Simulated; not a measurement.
# Monolayer In2Te5: surface electronic structure, part 3 of 3

Aim: the bands that angle-resolved photoemission would see on monolayer In2Te5, and the vacuum level. Spin–orbit coupling is left out of the bands unless a step names it.

DFT, LDA, plane-wave PAW, default files, scalar-relativistic.

So far, gap on the k-mesh (eV): step 3 (relaxing the atoms) 1.14; step 4 (bands by layer) 1.14.

### Step 5. Before relaxation

The unrelaxed cell shows how much of the result comes from relaxation.

input.yaml reads:

```yaml
crystal:
  lattice:
    - [4.348000367, 0.0, 0.0]
    - [2.17092822, 8.497128363, 0.0]
    - [0.0, 0.0, 19.0919423699]
  atoms:
    - { symbol: Te, position: [0.159542317, 0.687350831, 0.607164119] }
    - { symbol: Te, position: [0.413639819, 0.199115753, 0.593193868] }
    - { symbol: In, position: [0.01670845, 0.994088614, 0.561264008] }
    - { symbol: Te, position: [0.717631528, 0.611412158, 0.499591852] }
    - { symbol: In, position: [0.398307566, 0.231007014, 0.442351124] }
    - { symbol: Te, position: [0.99925814, 0.025925409, 0.41036094] }
    - { symbol: Te, position: [0.235895323, 0.535172546, 0.392835881] }
kpoints:
  mp_grid: { grid: [6, 4, 1] }
scf:
  occupations: { method: fermi_dirac, width: 0.02 }
  n_extra_bands: 16
hamiltonian:
  xc: lda
  pseudopotentials: { kind: paw }
output:
  forces: true
  write_potential: true
  volumetric_format: []
  efg: { contact_densities: true }
  dos:
    projected: true
    de: 0.05
    e_range: [-30, 12]
    method: { smearing: { sigma: 0.12, scheme: gaussian } }
  eigenstates:
    kpoints:
      - [0.5, 0.0, 0.0]
      - [0.45833333, 0.0, 0.0]
      - [0.41666667, 0.0, 0.0]
      - [0.375, 0.0, 0.0]
      - [0.33333333, 0.0, 0.0]
      - [0.29166667, 0.0, 0.0]
      # [... 38 more points ...]
      - [0.4375, -0.4375, 0.0]
      - [0.46875, -0.46875, 0.0]
    e_range: [-8.0, 6.0]
    unfold:
      supercell_matrix: [[1, 0, 0], [0, 1, 0], [0, 0, 1]]
      layers:
        axis: 3
        edges: [0.183323, 0.431904, 0.460931, 0.539069, 0.568096, 0.816677]
```

Launch:

```
$ dft run input.yaml --threads 4 --pin off --max-ram 12288MiB --backend cpu --events-out ev --progress --plain --runs-dir out
```

Numbers of over 12 decimals in the logs are rounded to 6 here.

Log:

```text
[...]
Crystal: 7 atoms, lattice volume = 705.362 Å³
Basis set: ecut = 420 eV, 13773 PW (Γ)
Bands: 69, of which v1, the nominal top of the filled ones, is band 53 counted from 1 (52 counted from 0)
Symmetry: 1 space group operations
[...]
k-points: 14 of 24 (time reversal used)
[...]
SCF iter   1: F=—  HF=-45050.926402 eV  |F-HF|=—  |Δ(HF+E_count)|=         —  Δρ=3.26e-3  dr2=5.82e-2  ethr=1.77e-3  ⟨swp⟩=8.8  Hψ=4640  notcnv=0  defer=28
[...]
SCF iter   9: F=-45050.910570 eV  HF=-45050.910570 eV  |F-HF|=1.24e-8  |Δ(HF+E_count)|=   5.41e-8  Δρ=1.03e-6  dr2=2.08e-8  ethr=9.43e-11  ⟨swp⟩=21.0  Hψ=7701  notcnv=0
SCF 1 converged in 9 iterations: F = -45050.910570 eV  dr2 = 2.08e-8
[...]
SCF converged after 9 iterations
Free energy (F): -45050.910570 eV
[...]
Internal energy: -45050.910570 eV  (E = F + TS)
E sigma→0 (E₀):  -45050.910570 eV
Fermi energy:    -0.436175 eV
[...]
--- Forces (eV/Å), atoms counted from 1 ---
  atom   1  Te     0.02144343     0.06944734    -0.39538383
  atom   2  Te    -0.00465605    -0.11971625    -0.32403311
  atom   3  In    -0.00587201     0.03877149    -0.14525591
  atom   4  Te    -0.02839650     0.02819901     0.04089203
  atom   5  In    -0.01550232    -0.05857866     0.09824305
  atom   6  Te     0.01239006     0.13849171     0.33067928
  atom   7  Te     0.02059444    -0.09662205     0.39455740
  max |Σ_I F_I| component: 3.01e-4 eV/Å
[...]
atom   1  Te V_zz =   -17.945616   η = 0.8845   by run symmetry: allowed
            electrostatic potential = -8637.170230 V   contact ρ = 1462977.595397 e/Å³
  atom   2  Te V_zz =    -9.652914   η = 0.6147   by run symmetry: allowed
            electrostatic potential = -8637.158934 V   contact ρ = 1462967.744128 e/Å³
  atom   3  In V_zz =    -8.030689   η = 0.3986   by run symmetry: allowed
            electrostatic potential = -7926.699950 V   contact ρ = 1128477.860270 e/Å³
  atom   4  Te V_zz =   -99.582477   η = 0.0021   by run symmetry: allowed
            electrostatic potential = -8636.780030 V   contact ρ = 1463034.275509 e/Å³
  atom   5  In V_zz =    -7.784724   η = 0.4223   by run symmetry: allowed
            electrostatic potential = -7926.702111 V   contact ρ = 1128477.541860 e/Å³
  atom   6  Te V_zz =    -9.282670   η = 0.6921   by run symmetry: allowed
            electrostatic potential = -8637.182461 V   contact ρ = 1462967.646195 e/Å³
  atom   7  Te V_zz =   -17.436825   η = 0.7781   by run symmetry: allowed
            electrostatic potential = -8637.151641 V   contact ρ = 1462977.665578 e/Å³
--- Band table (eV; the first three rows and the last of 14) ---
  k-point 0: bands = [... 49 lower, -1.7787, -1.6361, -1.5017, -1.3453, 0.1104, 0.2675, 0.3293, 0.9556, ... 12 higher]
  k-point 1: bands = [... 49 lower, -1.8618, -1.8009, -1.4313, -1.1924, 0.1895, 0.3119, 0.8012, 0.9484, ... 12 higher]
  k-point 2: bands = [... 49 lower, -1.9294, -1.8069, -1.3831, -0.9819, 0.2815, 0.3156, 0.9392, 1.2194, ... 12 higher]
  k-point 13: bands = [... 49 lower, -2.5788, -1.9779, -1.8994, -1.7741, 0.5142, 0.8818, 1.1654, 1.6621, ... 12 higher]
```

Wall time 1.7 min (4 threads of Arm Neoverse V1, shared host); peak memory 2.3 GiB.

Numbers from this step:

| Item | Value |
| --- | --- |
| free energy | -45050.9106 eV |
| Fermi energy | -0.4362 eV |
| gap on the k-mesh | 1.092 eV |
| share of occupied states in no projected shell | 0.0044 of the occupied states in the window |
| ionisation potential, upper face | 5.199 eV |
| upper vacuum level less the lowest empty level (Kohn–Sham affinity) | 4.106 eV |
| ionisation potential, lower face | 5.199 eV |

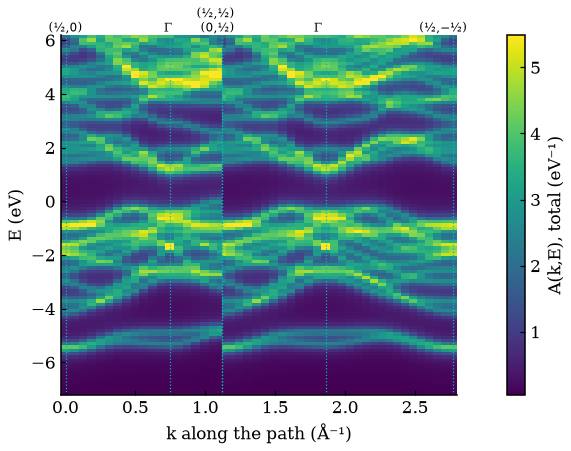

A(k,E), total over k along the path and E. Zero: valence-band maximum.

Peaks of A(k,E) at the labelled points: for each region the eleven nearest the zero at most, each over 6 % of that point's highest, and the highest may be left out; weight and spread sum the levels within three half widths or 0.3 eV, so near peaks share levels. Peaks of the spectral function, the first 40 of 165 rows:

```csv
point,weight on,E (eV),A (1/eV),weight near the peak,rms spread of levels (eV)
"(½,0)",total,-3.71,2.635,2,0.192
"(½,0)",total,-2.99,2.665,2,0.221
"(½,0)",total,-2.57,2.822,2,0.221
"(½,0)",total,-1.95,5.271,4,0.17
"(½,0)",total,-1.63,5.115,4,0.17
"(½,0)",total,-0.93,5.414,3,0.083
"(½,0)",total,1.51,2.682,2,0.184
"(½,0)",total,1.87,3.078,3,0.269
"(½,0)",total,2.15,3.02,2,0.144
"(½,0)",total,2.65,2.754,1,0
"(½,0)",total,3.11,2.698,1,0
"(½,0)",top,-3.73,0.571,0.472,0.19
"(½,0)",top,-2.99,0.842,0.616,0.221
"(½,0)",top,-2.55,0.849,0.293,0
"(½,0)",top,-1.95,1.809,1.379,0.172
"(½,0)",top,-1.63,1.72,1.379,0.172
"(½,0)",top,-0.89,1.622,0.864,0.073
"(½,0)",top,1.51,0.896,0.668,0.184
"(½,0)",top,1.87,0.998,0.976,0.268
"(½,0)",top,2.15,0.935,0.638,0.144
"(½,0)",top,2.65,0.749,0.263,0
"(½,0)",top,3.11,0.752,0.274,0
"(½,0)",middle,-3.71,1.009,0.602,0.173
"(½,0)",middle,-2.99,0.484,0.37,0.22
"(½,0)",middle,-2.57,0.555,0.37,0.22
"(½,0)",middle,-1.93,0.847,0.625,0.161
"(½,0)",middle,-1.65,0.876,0.625,0.161
"(½,0)",middle,-0.99,1.495,0.745,0.067
"(½,0)",middle,1.51,0.448,0.292,0.183
"(½,0)",middle,1.89,0.462,0.486,0.281
"(½,0)",middle,2.15,0.582,0.32,0.14
"(½,0)",middle,2.65,0.851,0.338,0
"(½,0)",middle,3.11,0.702,0.26,0
Γ,total,-4.87,2.396,1,0
Γ,total,-2.57,4.359,3,0.147
Γ,total,-1.67,6.148,3,0.056
Γ,total,-1.09,3.477,3,0.193
Γ,total,-0.63,5.33,4,0.16
Γ,total,1.27,5.204,3,0.092
Γ,total,1.93,2.567,1,0
```

The DOS has structure finer than the step of the table below, so its rows give means over 2 eV, whole bins alone (the curve runs from -16.3 to 5.67 eV). Peaks (eV: height): total -14.3: 70.0, -10.3: 11.9, -0.9: 11.4; Te 5p -3.7: 6.11, -1.6: 6.77, -0.9: 10.8, 2.2: 6.46; Te 5s -11.9: 2.53, -11.4: 3.03, -10.3: 9.78, -9.7: 2.53; In 5p -2.3: 1.56, 3.2: 3.49, 3.9: 4.08, 4.4: 4.06; In 5s -11.2: 0.459, -5.2: 2.83, 1.9: 2.18.

DOS against E, zero at the valence-band maximum; means over each step; values in states/eV/cell:

```csv
E (eV),total,Te 5p,Te 5s,In 5p,In 5s,In 4d
-14,10.0,0.0364,0.0793,0.00969,0.00192,9.87
-12,1.34,0.0724,1.04,0.104,0.103,0.0146
-10,3.45,0.132,2.82,0.331,0.0858,0.0744
-8,0.214,0.0110,0.191,0.00652,0.00347,0.00117
-6,1.39,0.573,0.0998,0.0321,0.670,0.00229
-4,2.53,1.88,0.156,0.228,0.244,0.00296
-2,6.31,5.11,0.131,0.912,0.0750,0.0197
0,2.79,2.57,0.0802,0.0663,0.0266,0.00604
2,4.22,2.89,0.113,0.318,0.714,0.00258
4,5.78,1.16,0.201,2.85,0.0242,0.00357
```

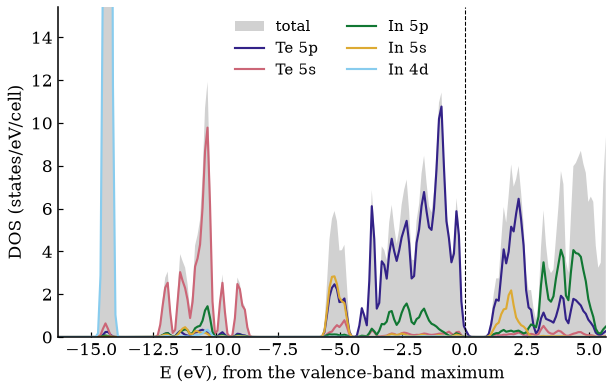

DOS against E. The peaks of deep states run off the scale.

Simulated valence spectra by photon energy, shown to 13 eV, since a deeper line would dwarf them at some energies; the 100 % can be that line's tail at the edge; this run's widths, added to any smearing of the DOS itself: Gaussian 0.35 eV, Lorentzian 0.05 eV plus 0.05 an eV of depth. The intensity by binding energy, zero at the valence-band maximum; values in % of the maximum within 13 eV:

```csv
binding energy (eV),21.2 eV,150 eV,1486.7 eV,5414.7 eV,9251.7 eV
-1,0.821,0.698,1.47,1.08,0.816
0,16.8,10.2,18.0,16.6,12.6
1,98.9,53.9,98.9,90.6,67.4
2,54.2,31.6,56.6,51.7,38.7
3,46.2,27.9,49.0,45.2,34.1
4,20.4,13.9,23.2,21.6,16.7
5,18.7,41.7,41.4,46.9,43.0
6,2.65,6.14,7.49,7.13,6.36
7,0.661,2.84,4.51,3.36,2.95
8,0.480,5.14,6.78,5.67,5.25
9,1.34,29.0,25.5,29.5,29.4
10,2.58,62.3,53.7,62.6,62.5
11,2.32,64.3,58.9,65.2,64.4
12,-,31.2,43.8,34.7,32.0
```

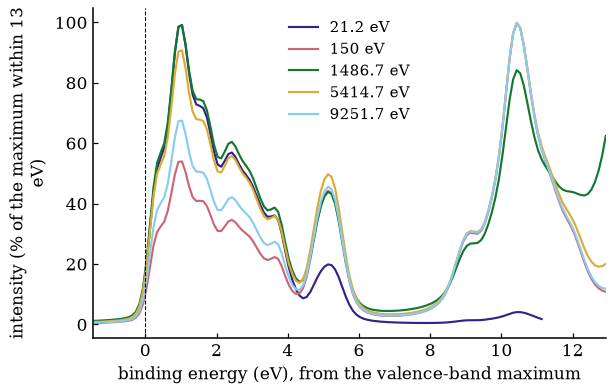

Intensity, plotted against binding energy.

From the valence-band maximum. Planar mean, electrostatic potential against z:

```csv
z (Å),"planar mean, electrostatic potential (eV)"
0,5.20
1,5.20
2,5.20
3,5.20
4,5.20
5,5.17
6,4.76
7,0.696
8,-2.11
9,-1.28
10,-0.273
11,-3.13
12,0.308
13,4.59
14,5.16
15,5.20
16,5.20
17,5.20
18,5.20
```

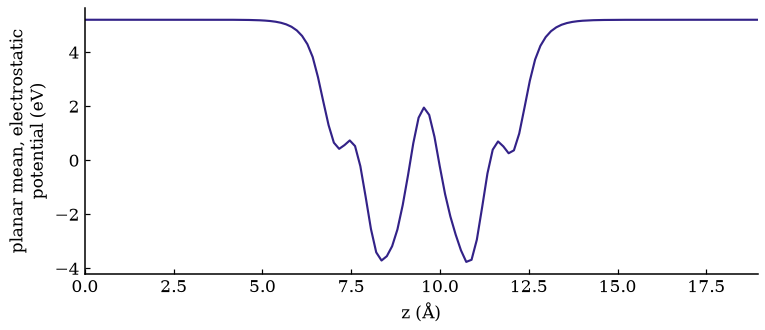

Planar mean, electrostatic potential, plotted against z.

Spectra as before, but with a recipe of its own (widths, and in some runs the light), which changes peak heights and what is resolved: Gaussian 0.35 eV, Lorentzian 0.05 eV plus 0.05 times the binding energy, linear light, analyser at 10°, emission 0° from the normal, Fermi edge at 300 K; some photon energies differ too.

Levels are drawn here with a half width of 0.15 eV, so heights of A(k,E) don't compare between steps with other widths.

Side by side:

```csv
quantity,this run,base run,difference
"ionisation potential, upper face (eV)",5.1985,5.1978,7.0e-4
upper vacuum level less the lowest empty level (Kohn–Sham affinity) (eV),4.1062,4.0569,0.0493
gap on the k-mesh (eV),1.0923,1.1410,-0.0487
```

The two runs differ clearly in the gap on the k-mesh: 1.09 eV against 1.14 eV.

### Step 6. Maps in the surface zone

Analysers record intensity over the zone at fixed energy, so the same weights are taken on a square grid of wave vectors.

input.yaml reads:

```yaml
crystal:
  lattice:
    - [4.348000367, 0.0, 0.0]
    - [2.17092822, 8.497128363, 0.0]
    - [0.0, 0.0, 19.0919423699]
  atoms:
    - { symbol: Te, position: [0.1650825431, 0.6925652599, 0.6031184588] }
    - { symbol: Te, position: [0.4125681268, 0.1991795382, 0.590109398] }
    - { symbol: In, position: [0.0134327974, 0.9972172411, 0.5592370011] }
    - { symbol: Te, position: [0.7062242973, 0.611981343, 0.5009264552] }
    - { symbol: In, position: [0.3987080197, 0.2268122488, 0.4427072345] }
    - { symbol: Te, position: [0.9995019001, 0.0248836203, 0.4118581438] }
    - { symbol: Te, position: [0.2454654586, 0.5314330737, 0.3988051007] }
kpoints:
  mp_grid: { grid: [6, 4, 1] }
scf:
  occupations: { method: fermi_dirac, width: 0.02 }
  n_extra_bands: 16
hamiltonian:
  xc: lda
  pseudopotentials: { kind: paw }
output:
  forces: true
  write_potential: true
  volumetric_format: []
  eigenstates:
    kpoints:
      - [0.3598947, 0.4294666, 0.0]
      - [0.4132368, 0.4561, 0.0]
      - [0.4665789, 0.4827333, 0.0]
      - [-0.480079, -0.4906333, 0.0]
      - [-0.4267369, -0.4639999, 0.0]
      - [-0.3733948, -0.4373666, 0.0]
      # [... 305 more points ...]
      - [-0.0533421, -0.0266334, 0.0]
      - [0.0, 0.0, 0.0]
    e_range: [-3.0, 1.5]
    unfold:
      supercell_matrix: [[1, 0, 0], [0, 1, 0], [0, 0, 1]]
      layers:
        axis: 3
        edges: [0.189292, 0.432633, 0.463686, 0.538238, 0.565842, 0.812631]
```

Log:

```text
[...]
Crystal: 7 atoms, lattice volume = 705.362 Å³
Basis set: ecut = 420 eV, 13773 PW (Γ)
Bands: 69, of which v1, the nominal top of the filled ones, is band 53 counted from 1 (52 counted from 0)
Symmetry: 1 space group operations
[...]
k-points: 14 of 24 (time reversal used)
[...]
SCF iter   1: F=—  HF=-45050.974961 eV  |F-HF|=—  |Δ(HF+E_count)|=         —  Δρ=3.29e-3  dr2=5.49e-2  ethr=1.77e-3  ⟨swp⟩=8.7  Hψ=4600  notcnv=0  defer=48
[...]
SCF iter   8: F=-45050.961755 eV  HF=-45050.961755 eV  |F-HF|=1.41e-8  |Δ(HF+E_count)|=   1.39e-7  Δρ=3.18e-6  dr2=9.74e-8  ethr=9.43e-11  ⟨swp⟩=19.8  Hψ=8474  notcnv=0
SCF 1 converged in 8 iterations: F = -45050.961755 eV  dr2 = 9.74e-8
[...]
SCF converged after 8 iterations
Free energy (F): -45050.961755 eV
[...]
Internal energy: -45050.961755 eV  (E = F + TS)
E sigma→0 (E₀):  -45050.961755 eV
Fermi energy:    -0.406450 eV
[...]
--- Forces (eV/Å), atoms counted from 1 ---
  atom   1  Te     0.00190193    -0.00916610     0.08193987
  atom   2  Te    -0.00057689    -0.01739537     0.09026873
  atom   3  In    -0.00012649     0.01739054     0.04648374
  atom   4  Te    -0.00379675     0.00173624     0.00454940
  atom   5  In    -0.00009503    -0.01753877    -0.04322087
  atom   6  Te    -0.00119470     0.01603885    -0.09366546
  atom   7  Te     0.00388690     0.00893926    -0.08635521
  max |Σ_I F_I| component: 4.64e-6 eV/Å
--- Band table (eV; the first three rows and the last of 14) ---
  k-point 0: bands = [... 49 lower, -1.8375, -1.7137, -1.5871, -1.3284, 0.1675, 0.3670, 0.3718, 1.1279, ... 12 higher]
  k-point 1: bands = [... 49 lower, -1.9306, -1.8474, -1.5163, -1.2105, 0.2003, 0.3243, 0.8798, 1.1223, ... 12 higher]
  k-point 2: bands = [... 49 lower, -2.0073, -1.8359, -1.4692, -0.9735, 0.2520, 0.2677, 1.1185, 1.2770, ... 12 higher]
  k-point 13: bands = [... 49 lower, -2.5937, -2.0654, -1.8166, -1.6930, 0.5545, 1.0393, 1.3753, 1.8961, ... 12 higher]
```

Elapsed: 9.6 min, on 4 threads; peak memory 7.2 GiB; 38 min of CPU time.

This step gave:

```
free energy                                                         : -45050.9618 eV
Fermi energy                                                        : -0.4065 eV
gap on the k-mesh                                                   : 1.141 eV
ionisation potential, upper face                                    : 5.198 eV
upper vacuum level less the lowest empty level (Kohn–Sham affinity) : 4.057 eV
ionisation potential, lower face                                    : 5.198 eV
```

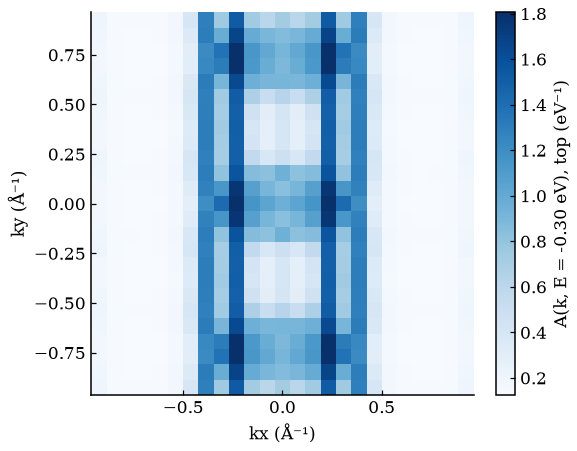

A(k, E = -0.30 eV), top over kx and ky. Zero: valence-band maximum; centre [0, 0, 0]; axes [1, 0, 0], [0, 1, 0].

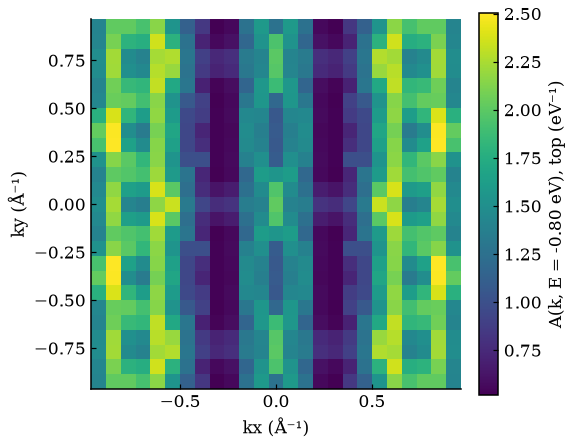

A(k, E = -0.80 eV), top over kx and ky. Zero: valence-band maximum; centre [0, 0, 0]; axes [1, 0, 0], [0, 1, 0].

Levels are drawn here with a half width of 0.1 eV, so heights of A(k,E) don't compare between steps with other widths.

In the map at -0.30 eV the intensity peaks 0.80 Å⁻¹ from the map's centre (the map runs past the first zone), and 38 % of the points pass 30 % of that peak; the grid step of 0.08 Å⁻¹ is coarse against sharp contours.

### Step 7. Summary of results

```yaml
ionisation_potential: 5.20 eV
electron_affinity_kohn_sham: 4.06 eV
```

In words: The valence top of monolayer In2Te5 lies 5.20 eV below the vacuum and the lowest empty level 4.06 eV. The gap on the path is indirect, from (0,½) to a point between Γ and (0,½). At 21.2 eV the valence spectrum has its highest listed peaks within 10.8 eV at 0.4 eV (Te 5p), 0.9 eV (Te 5p), 1.7 eV (Te 5p), 2.4 eV (Te 5p) and 2.9 eV (Te 5p). At 1486.7 eV the valence spectrum has its highest listed peaks within 13 eV at 0.4 eV (Te 5p), 0.9 eV (Te 5p), 1.7 eV (Te 5p), 2.4 eV (Te 5p) and 10.5 eV (Te 5s), and the deeper In 4d line at 14.4 eV is higher still (without the spin–orbit splitting that a measurement shows). The shell named is the one with most of the intensity, cross sections included, not always the one with most states there. In the main run, from 1486.7 eV towards hard X-rays the Te 5s share grows by 19 points, as its cross section falls more slowly with photon energy than those of the shells it gains on. With the starting positions, the ionisation potential stays within 0.02 eV. The structure comes from a computed Materials Project entry, not from a measurement. The in-plane lattice is the parent's, not this functional's own, and band edges are sensitive to such strain. Semilocal functionals put filled localised shells such as In 4d too near the top of the filled states. Spin–orbit coupling is left out, which matters for the heavy atoms here. The affinity uses the Kohn–Sham gap, which is too small, so the true affinity is lower and the true ionisation potential usually higher.

[Logs are printed without paths, hosts, clocks, repeated set-up lines and the standing remarks that a program may print on its own settings, such as how far it seeks lower states.]

[Hosts, paths, dates, database ids (printed as entryN), source tags and the programs' standing remarks are cut or masked in the printed files.]

[Maps of the electrostatic potential energy from the program leave out the sawtooth potential of an applied field or a dipole correction, so their vacuum need not be flat; work functions include it.]
